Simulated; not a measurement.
**Run report: TaNO, field-gradient calculation**

System: TaNO (P2₁/c, 12 atoms in the cell).
Method: DFT, PBE, plane waves, PAW, no spin polarisation.

The structure derives from an entry of the Crystallography Open Database. Figures and captions count atoms from 1; the log counts them from 0 in places.

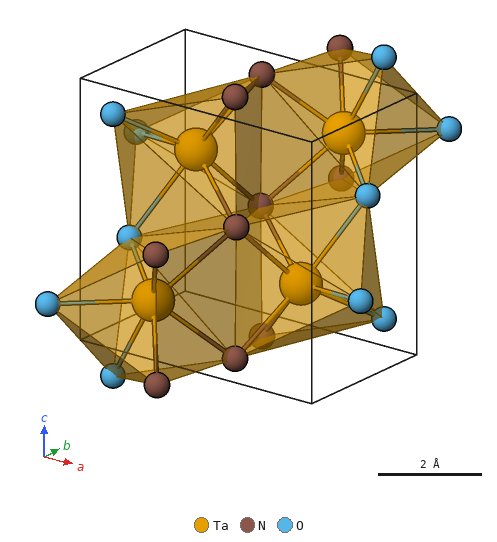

*The input geometry (polyhedral view of the cell of the calculation, seen slightly off an axis; polyhedra are completed across the faces of the cell).*

Summary

| quantity | value |
| --- | --- |
| outcome | converged |
| space group (tolerance 0.01 Å) | P2₁/c (14) |
| electrons treated | 96 |
| free energy | −43547.6565 eV |
| Fermi energy | 14.356 eV |
| gap on the k-point mesh | 1.96 eV |
| pressure | 2.72 GPa |
| field gradient V_zz (10²¹ V/m²) | Ta −14.28, Ta −14.28, Ta −14.28, Ta −14.28, N 1.05, N 1.05, N 1.05, N 1.05 (the first 8 of 12 sites) |
| largest force (length of the vector) | 1.620 eV/Å |
| hardware | 4 threads of Arm Neoverse V1, 24 GiB of memory available, shared host |
| wall time | 23 s (CPU time 89 s) |
| peak memory | 1.1 GiB |

Notes

Settings chosen away from the usual ones: basis.ecutwfc = "600 eV". The program warns: the field gradients leave out spin–orbit coupling. Spin–orbit coupling is left out, which matters for Ta.

Input
```yaml
crystal:
  lattice:
    - [4.99, 0.0, 0.0]
    - [0.0, 5.05, 0.0]
    - [-0.88509, 0.0, 5.12412]
  atoms:
    - { symbol: Ta, position: [0.294, 0.046, 0.215] }
    - { symbol: Ta, position: [0.706, 0.546, 0.285] }
    - { symbol: Ta, position: [0.706, 0.954, 0.785] }
    - { symbol: Ta, position: [0.294, 0.454, 0.715] }
    - { symbol: "N", position: [0.442, 0.744, 0.481] }
    - { symbol: "N", position: [0.558, 0.244, 0.019] }
    - { symbol: "N", position: [0.558, 0.256, 0.519] }
    - { symbol: "N", position: [0.442, 0.756, 0.981] }
    - { symbol: O, position: [0.063, 0.328, 0.346] }
    - { symbol: O, position: [0.937, 0.828, 0.154] }
    - { symbol: O, position: [0.937, 0.672, 0.654] }
    - { symbol: O, position: [0.063, 0.172, 0.846] }
kpoints:
  mp_grid: { grid: [6, 6, 6] }
scf:
  occupations: { method: fermi_dirac, width: 0.02 }
hamiltonian:
  xc: pbe
  pseudopotentials: { kind: paw }
output:
  forces: true
  stress: true
  populations: true
  efg:
    quadrupole_moments_barn: { Ta: 3.17, "N": 0.02044, O: -0.02558 }
    contact_densities: true
  write_density: true
  write_potential: true
  elf: true
  volumetric_format: npy
basis:
  ecutwfc: "600 eV"
```

Launched with:
```bash
dft run input.yaml --threads 4 --pin off --max-ram 8192MiB --backend cpu --events-out ev --progress --plain --runs-dir out
```

The program's output
```
Ta: output.efg is read without spin–orbit coupling, which moves field gradients at and beside such atoms by some per cent and up to a factor of two; PAW files take it under magnetization.noncollinear and magnetization.spin_orbit
Engine: dft, aarch64-unknown-linux-gnu
Pseudopotentials: kind: paw
Pseudopotential: Ta, paw, valence charge 13, recommended cutoff 420 eV (normal), Ta.paw
Pseudopotential: N, paw, valence charge 5, recommended cutoff 420 eV (normal), N.paw
Pseudopotential: O, paw, valence charge 6, recommended cutoff 420 eV (normal), O.paw
Functional definition: PBE
  parameter kappa = 0.804
  parameter beta = 0.06672455060314922
  exchange = pbe_x(kappa = kappa, mu = beta*pi^2/3)
  correlation = pbe_c(beta = beta)
Crystal: 12 atoms, lattice volume = 129.125 Å³
Basis set: ecut = 600 eV, 4299 PW (Γ), exchange–correlation on 80×90×90 points (8 copies of the dense FFT grid, shifted against one another)
Bands: 60, of which v1, the nominal top of the filled ones, is band 48 counted from 1 (47 counted from 0)
Symmetry: 4 space group operations
Space group: P21/c (ITA 14), of the structure as read, at distance tolerance 5.1e-5 Å
k-points: 80 of 216
Non-local potential: Ta, projectors of the file, l = 0: 3, l = 1: 2, l = 2: 2, l = 3: 1
Non-local potential: N, projectors of the file, l = 0: 2, l = 1: 2, l = 2: 1
Non-local potential: O, projectors of the file, l = 0: 2, l = 1: 2, l = 2: 1
PAW form: soft (Blöchl's): semilocal exchange-correlation on the pseudo side does not see the compensation charge
PAW one-centre angular grid: Ta, 590 points (default); XC on 64 Gauss nodes
PAW one-centre angular grid: N, 110 points (default); XC on 64 Gauss nodes
PAW one-centre angular grid: O, 110 points (default); XC on 64 Gauss nodes
Initial density: superposition of atomic densities (neutral atoms: chi_scale 0, normalization atom), corrected by the library's trained network
Initial wavefunctions: pseudopotential atomic-orbital guess
Functional: x = pbe(κ = 0.804, μ = 0.2195149727645171), c = pbe(β = 0.06672455060314922)
SCF iter   1: F=—  HF=-43547.647301 eV  |F-HF|=—  |Δ(HF+E_count)|=         —  Δρ=4.40e-3  dr2=7.73e-3  ethr=1.77e-3  ⟨swp⟩=6.2  Hψ=18224  notcnv=0  defer=56
preconditioner: auto → Resta (q_TF=auto, 2.597 Å⁻¹)  ε∞=7.0  [insulator: Δε(μ)=1.951 eV  Ē_g=10.629 eV  σ=0.020 eV  W_gap=1.00  n_scr=34 (ndim 8)  ℏωp=26.1 eV  f_vac=0.013  D(μ)=0.00/eV (n_scr^D=0)  ε∞_Penn≈7.0]
SCF iter   2: F=—  HF=-43547.653154 eV  |F-HF|=—  |Δ(HF+E_count)|=   5.85e-3  Δρ=2.40e-3  dr2=1.81e-3  ethr=8.05e-6  ⟨swp⟩=2.0  Hψ=9540  notcnv=0  defer=461
SCF iter   3: F=—  HF=-43547.656310 eV  |F-HF|=—  |Δ(HF+E_count)|=   3.16e-3  Δρ=9.97e-4  dr2=6.64e-4  ethr=1.88e-6  ⟨swp⟩=2.0  Hψ=7349  notcnv=0  defer=461
SCF iter   4: F=—  HF=-43547.656725 eV  |F-HF|=—  |Δ(HF+E_count)|=   4.15e-4  Δρ=1.47e-4  dr2=1.95e-5  ethr=6.91e-7  ⟨swp⟩=2.0  Hψ=6657  notcnv=0  defer=461
SCF iter   5: F=—  HF=-43547.656537 eV  |F-HF|=—  |Δ(HF+E_count)|=   1.88e-4  Δρ=5.26e-5  dr2=3.02e-6  ethr=2.03e-8  ⟨swp⟩=2.0  Hψ=6899  notcnv=0  defer=461
SCF iter   6: F=—  HF=-43547.656537 eV  |F-HF|=—  |Δ(HF+E_count)|=   1.63e-7  Δρ=1.07e-5  dr2=1.45e-7  ethr=3.14e-9  ⟨swp⟩=2.0  Hψ=6830  notcnv=0  defer=461
SCF iter   7: F=-43547.656537 eV  HF=-43547.656538 eV  |F-HF|=6.80e-8  |Δ(HF+E_count)|=   6.74e-8  Δρ=8.25e-6  dr2=9.34e-8  ethr=1.04e-10  ⟨swp⟩=16.0  Hψ=35017  notcnv=0
SCF 1 converged in 7 iterations: F = -43547.656537 eV  dr2 = 9.34e-8
  greatest PAW one-centre occupation: 0.999 electrons in one spin orbital (limit 2), on the Ta atom at site 3 (counted from 0), in its partial waves of l = 0
SCF converged after 7 iterations
Free energy (F): -43547.656537 eV
Harris-Foulkes:  -43547.656538 eV  (|F-HF|=6.80e-8)
Internal energy: -43547.656537 eV  (E = F + TS)
E sigma→0 (E₀):  -43547.656537 eV
Fermi energy:    14.356431 eV
--- Per-component energies (eV) ---
  E_band       = -490.941058
  E_kinetic    = 2685.337523
  E_local      = -4558.703781  (includes V_loc(G=0)·N_el)
  E_nonlocal   = 431.046448
  E_hartree    = 1561.244356
  E_xc         = -1410.181796
  E_vxc        = -1499.575125  (∫ρ·V_xc dr)
  E_paw        = -34728.104257  (= ΣΔE_a)
  E_vpaw       = -671.534486  (= ΣTr[D̂ρ^β])
  E_aug_tail   = 0.002637  (compensation charges beyond the density's cutoff)
  E_ewald      = -7528.297668
  E_smearing   = -0.000000  (= −TS)
  E_closure    = -0.000000  (closes the sum)
  Σ components = -43547.656537   (vs F -43547.656537, Δ=0.00e0)
--- Forces (eV/Å), atoms counted from 1 ---
  atom   1  Ta    -0.06330164    -0.18894163     0.47679740
  atom   2  Ta     0.06330164    -0.18894163    -0.47679740
  atom   3  Ta     0.06330164     0.18894163    -0.47679740
  atom   4  Ta    -0.06330164     0.18894163     0.47679740
  atom   5  N     -0.04647365     1.60662835    -0.20377418
  atom   6  N      0.04647365     1.60662835     0.20377418
  atom   7  N      0.04647365    -1.60662835     0.20377418
  atom   8  N     -0.04647365    -1.60662835    -0.20377418
  atom   9  O     -0.09210684    -0.04199407     0.02776144
  atom  10  O      0.09210684    -0.04199407    -0.02776144
  atom  11  O      0.09210684     0.04199407    -0.02776144
  atom  12  O     -0.09210684     0.04199407     0.02776144
  max |Σ_I F_I| component: 4.37e-16 eV/Å
--- Stress (GPa, compression-positive) ---
        4.287493      -0.000000      -1.906608
       -0.000000       2.094067       0.000000
       -1.906608       0.000000       1.781206
  P = ⅓ Tr σ = 2.7209 GPa (27.209 kbar)
--- PAW observables at the nuclei: V_zz in 10²¹ V/m², potentials from the cell's mean, atoms counted from 1 ---
  atom   1  Ta V_zz =   -14.278887   η = 0.2593   by run symmetry: allowed   C_q = -1094.4804 MHz
            electrostatic potential = -14492.821723 V   contact ρ = 8154511.486863 e/Å³
  atom   2  Ta V_zz =   -14.278887   η = 0.2593   by run symmetry: allowed   C_q = -1094.4804 MHz
            electrostatic potential = -14492.821723 V   contact ρ = 8154511.486863 e/Å³
  atom   3  Ta V_zz =   -14.278887   η = 0.2593   by run symmetry: allowed   C_q = -1094.4804 MHz
            electrostatic potential = -14492.821723 V   contact ρ = 8154511.486863 e/Å³
  atom   4  Ta V_zz =   -14.278887   η = 0.2593   by run symmetry: allowed   C_q = -1094.4804 MHz
            electrostatic potential = -14492.821723 V   contact ρ = 8154511.486863 e/Å³
  atom   5  N  V_zz =    +1.051292   η = 0.2910   by run symmetry: allowed   C_q = +0.5196 MHz
            electrostatic potential = -524.179722 V   contact ρ = 1414.648370 e/Å³
  atom   6  N  V_zz =    +1.051292   η = 0.2910   by run symmetry: allowed   C_q = +0.5196 MHz
            electrostatic potential = -524.179722 V   contact ρ = 1414.648370 e/Å³
  atom   7  N  V_zz =    +1.051292   η = 0.2910   by run symmetry: allowed   C_q = +0.5196 MHz
            electrostatic potential = -524.179722 V   contact ρ = 1414.648370 e/Å³
  atom   8  N  V_zz =    +1.051292   η = 0.2910   by run symmetry: allowed   C_q = +0.5196 MHz
            electrostatic potential = -524.179722 V   contact ρ = 1414.648370 e/Å³
  atom   9  O  V_zz =    -3.064753   η = 0.6916   by run symmetry: allowed   C_q = +1.8956 MHz
            electrostatic potential = -631.716842 V   contact ρ = 2156.772811 e/Å³
  atom  10  O  V_zz =    -3.064753   η = 0.6916   by run symmetry: allowed   C_q = +1.8956 MHz
            electrostatic potential = -631.716842 V   contact ρ = 2156.772811 e/Å³
  atom  11  O  V_zz =    -3.064753   η = 0.6916   by run symmetry: allowed   C_q = +1.8956 MHz
            electrostatic potential = -631.716842 V   contact ρ = 2156.772811 e/Å³
  atom  12  O  V_zz =    -3.064753   η = 0.6916   by run symmetry: allowed   C_q = +1.8956 MHz
            electrostatic potential = -631.716842 V   contact ρ = 2156.772811 e/Å³
--- Band table (eV; the first three rows and the last of 80) ---
  k-point 0: bands = ["-54.5665", "-54.5468", "-54.5457", "-54.5438", "-21.3199", "-21.2875", "-21.2695", "-21.1386", "-21.1295", "-21.0602", "-21.0424", "-21.0113", "-21.0004", "-20.9812", "-20.9113", "-20.9006", "-5.1258", "-4.0707", "-4.0468", "-4.0273", "-0.6351", "0.3708", "0.4788", "0.6309", "6.6106", "6.7184", "7.5609", "7.6210", "7.7990", "7.9681", "8.6972", "9.0475", "9.1731", "9.4399", "9.7502", "9.7769", "10.6171", "10.7673", "10.9714", "11.0603", "11.7116", "12.0500", "12.4457", "12.4529", "12.5626", "12.6879", "13.0767", "13.3334", "15.6431", "16.1425", "16.3933", "16.4022", "17.1599", "17.5068", "17.8797", "18.2539", "18.4122", "18.6981", "19.5756", "19.7436"]
  k-point 1: bands = ["-54.5652", "-54.5484", "-54.5453", "-54.5439", "-21.3078", "-21.2699", "-21.2674", "-21.1694", "-21.1148", "-21.0686", "-21.0389", "-21.0126", "-21.0011", "-20.9716", "-20.9188", "-20.9143", "-5.0507", "-4.1696", "-4.0567", "-3.9622", "-0.6102", "0.2414", "0.4847", "0.6188", "6.6918", "6.8570", "7.6143", "7.7036", "7.9664", "8.1361", "8.6171", "8.9373", "8.9660", "9.5617", "9.7994", "9.8690", "10.4659", "10.6683", "10.9276", "11.1980", "11.5114", "11.8773", "12.2132", "12.3125", "12.3975", "12.7665", "13.1126", "13.1674", "15.8060", "16.1467", "16.1801", "16.8925", "17.1582", "17.6177", "17.9586", "18.1201", "18.6259", "18.7183", "19.7329", "19.7886"]
  k-point 2: bands = ["-54.5617", "-54.5521", "-54.5449", "-54.5442", "-21.2780", "-21.2555", "-21.2443", "-21.1727", "-21.1554", "-21.0490", "-21.0485", "-21.0224", "-20.9929", "-20.9813", "-20.9385", "-20.9220", "-4.8525", "-4.3589", "-4.0190", "-3.9452", "-0.5196", "-0.0474", "0.5039", "0.5818", "6.9772", "7.2361", "7.6856", "7.7199", "8.1272", "8.3874", "8.6024", "8.8156", "8.8360", "9.8375", "9.8625", "9.9727", "10.3368", "10.4084", "10.8649", "11.0966", "11.2603", "11.2801", "11.7703", "11.9533", "12.4039", "12.6058", "13.1480", "13.1890", "15.9500", "16.1036", "16.3700", "16.9111", "17.6066", "17.8393", "18.0304", "18.0785", "18.8927", "18.9045", "19.6355", "19.7712"]
  k-point 79: bands = ["-54.5519", "-54.5519", "-54.5496", "-54.5496", "-21.3005", "-21.3005", "-21.2904", "-21.2904", "-21.0416", "-21.0416", "-20.9806", "-20.9806", "-20.9704", "-20.9704", "-20.9481", "-20.9481", "-4.4701", "-4.4701", "-4.0817", "-4.0817", "-0.0876", "-0.0876", "0.1608", "0.1608", "7.6556", "7.6556", "8.1767", "8.1767", "8.2416", "8.2416", "8.8624", "8.8624", "9.6230", "9.6230", "9.9943", "9.9943", "10.2334", "10.2334", "10.7876", "10.7876", "11.3363", "11.3363", "11.6654", "11.6654", "11.8005", "11.8005", "12.4378", "12.4378", "15.8010", "15.8010", "16.2801", "16.2801", "17.2939", "17.2939", "17.5779", "17.5779", "18.9416", "18.9416", "19.2791", "19.2791"]
--- Löwdin populations: 12 sites ---
  site symbol       q [e]
     0     Ta     11.4709
     1     Ta     11.4709
     2     Ta     11.4709
     3     Ta     11.4709
     4      N      5.7629
     5      N      5.7629
     6      N      5.7629
     7      N      5.7629
     8      O      6.6614
     9      O      6.6614
    10      O      6.6614
    11      O      6.6614
  spilling = 0.004367 (of n_electrons = 96.000000)
```

File populations.tsv
```
# site	symbol	l	j	q
# orbitals = lowdin
# n_electrons = 96.000000
# spilling = 0.004367
0	Ta	0_5S	-	1.962705
0	Ta	0_6S	-	0.500392
0	Ta	1_5P	-	5.980862
0	Ta	2_5D	-	3.026991
1	Ta	0_5S	-	1.962705
1	Ta	0_6S	-	0.500392
1	Ta	1_5P	-	5.980862
1	Ta	2_5D	-	3.026991
2	Ta	0_5S	-	1.962705
2	Ta	0_6S	-	0.500392
2	Ta	1_5P	-	5.980862
2	Ta	2_5D	-	3.026991
3	Ta	0_5S	-	1.962705
3	Ta	0_6S	-	0.500392
3	Ta	1_5P	-	5.980862
3	Ta	2_5D	-	3.026991
4	N	0_2S	-	1.519818
4	N	1_2P	-	4.243041
5	N	0_2S	-	1.519818
5	N	1_2P	-	4.243041
6	N	0_2S	-	1.519818
6	N	1_2P	-	4.243041
7	N	0_2S	-	1.519818
7	N	1_2P	-	4.243041
8	O	0_2S	-	1.726690
8	O	1_2P	-	4.934683
9	O	0_2S	-	1.726690
9	O	1_2P	-	4.934683
10	O	0_2S	-	1.726690
10	O	1_2P	-	4.934683
11	O	0_2S	-	1.726690
11	O	1_2P	-	4.934683
```

File v_z.tsv
```
# z_ang	v_es[eV]	v_tot[eV]
# format = dft-planar-average/11
# xc	pbe
# density_cutoff_ev	2400
# datasets	Ta=:simpson_from_first_knot:soft	N=:simpson_from_first_knot:soft	O=:simpson_from_first_knot:soft
# lattice	4.990000000	0.000000000	0.000000000
# lattice	0.000000000	5.050000000	0.000000000
# lattice	-0.885090000	0.000000000	5.124120000
# sites	12
# site	73	1.276765650	0.232300000	1.101685800
# site	73	3.270689350	2.757300000	1.460374200
# site	73	2.828144350	4.817700000	4.022434200
# site	73	0.834220650	2.292700000	3.663745800
# site	7	1.779851710	3.757200000	2.464701720
# site	7	2.767603290	1.232200000	0.097358280
# site	7	2.325058290	1.292800000	2.659418280
# site	7	1.337306710	3.817800000	5.026761720
# site	8	0.008128860	1.656400000	1.772945520
# site	8	4.539326140	4.181400000	0.789114480
# site	8	4.096781140	3.393600000	3.351174480
# site	8	-0.434416140	0.868600000	4.335005520
0.000000	9.178188e0	-1.947965e0
0.115556	9.098327e0	-2.071682e0
0.231111	8.842268e0	-2.440708e0
0.346667	8.483148e0	-2.974597e0
0.462222	7.977116e0	-3.702069e0
0.577778	7.196852e0	-4.723693e0
0.693333	6.120169e0	-6.062217e0
0.808889	4.881434e0	-7.569177e0
0.924444	3.679222e0	-9.014595e0
1.040000	2.728339e0	-1.016832e1
1.155555	2.028815e0	-1.101354e1
1.271111	1.643296e0	-1.146193e1
1.386666	1.780879e0	-1.130376e1
1.502222	2.351129e0	-1.062751e1
1.617777	3.166633e0	-9.634116e0
1.733333	4.260262e0	-8.316553e0
1.848889	5.509898e0	-6.807841e0
1.964444	6.689907e0	-5.359079e0
2.080000	7.626350e0	-4.171297e0
2.195555	8.257769e0	-3.307163e0
2.311111	8.672887e0	-2.689704e0
2.426666	8.989332e0	-2.229719e0
2.542222	9.159596e0	-1.978076e0
2.657777	9.159596e0	-1.978076e0
2.773333	8.989332e0	-2.229719e0
2.888888	8.672887e0	-2.689704e0
3.004444	8.257769e0	-3.307163e0
3.119999	7.626350e0	-4.171297e0
3.235555	6.689907e0	-5.359079e0
3.351110	5.509898e0	-6.807841e0
3.466666	4.260262e0	-8.316553e0
3.582222	3.166633e0	-9.634116e0
3.697777	2.351129e0	-1.062751e1
3.813333	1.780879e0	-1.130376e1
3.928888	1.643296e0	-1.146193e1
4.044444	2.028815e0	-1.101354e1
4.159999	2.728339e0	-1.016832e1
4.275555	3.679222e0	-9.014595e0
4.391110	4.881434e0	-7.569177e0
4.506666	6.120169e0	-6.062217e0
4.622221	7.196852e0	-4.723693e0
4.737777	7.977116e0	-3.702069e0
4.853332	8.483148e0	-2.974597e0
4.968888	8.842268e0	-2.440708e0
5.084444	9.098327e0	-2.071682e0
```

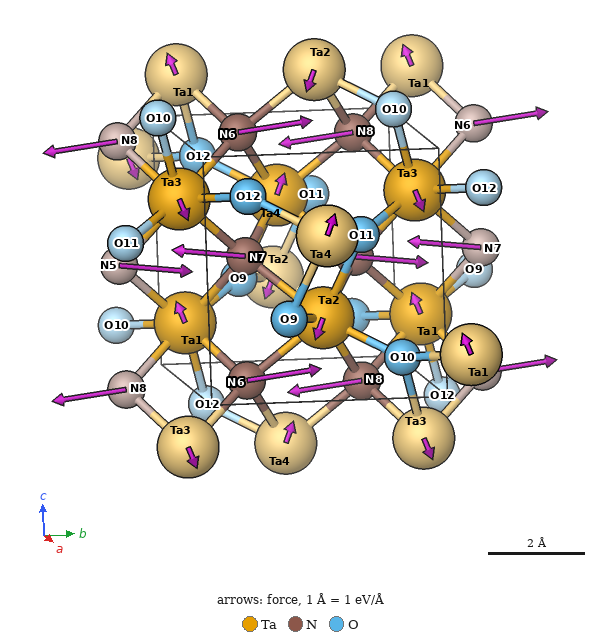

*Forces on the atoms as pink arrows (ball-and-stick view of the cell of the calculation, seen slightly off an axis; neighbours outside the cell are drawn fainter; atoms are numbered from 1 in the order of the input); the smallest are left out.*

The largest act on all 4 N atoms (1.62 eV/Å); all 4 Ta atoms (0.52 eV/Å). The geometry is not a stationary point of this energy.

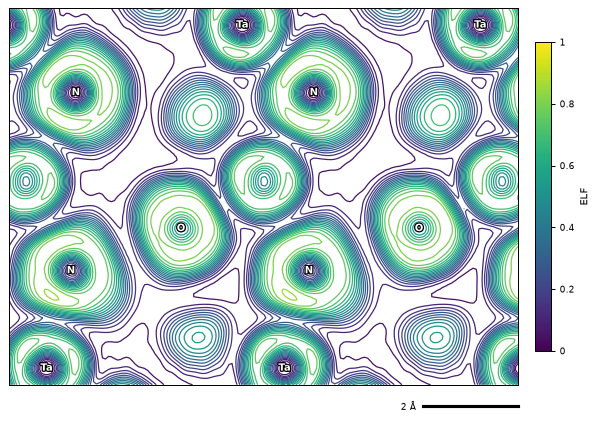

*Electron localisation function on the (011̄) plane of the conventional cell.*

The section cuts through Ta, N and O sites. Ta–N (2.06 Å): the ELF is about 0.35 at the midpoint. Ta–N (2.11 Å): the ELF is about 0.30 at the midpoint. The strong features right at Ta lie inside the PAW spheres (semicore, d or f shells) and say nothing about bonding. Core electrons are frozen (PAW), so the fields are smoothed inside the atomic spheres.

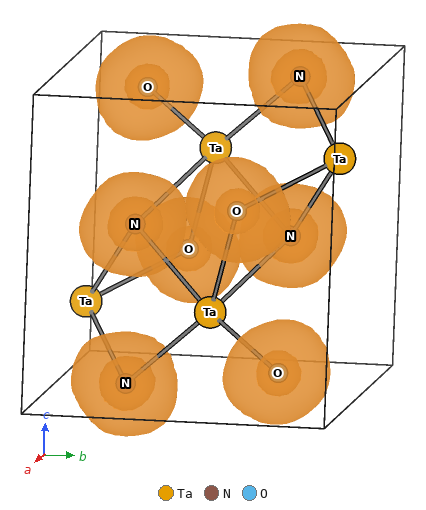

*Isosurface of the electron localisation function at 0.7 (orange), seen slightly off an axis. Core shells and regions of very low density are left out. Sticks mark near contacts. The outline is the cell set on symmetry axes.*

Along the contacts the grid gives the following. Ta–O (2.02 Å): the ELF peaks at about 0.80 in the valence shell of O, 0.6 Å from its nucleus, and drops to about 0.20 between the two atoms. Ta–N (2.06 Å): the ELF is about 0.35 at the midpoint.
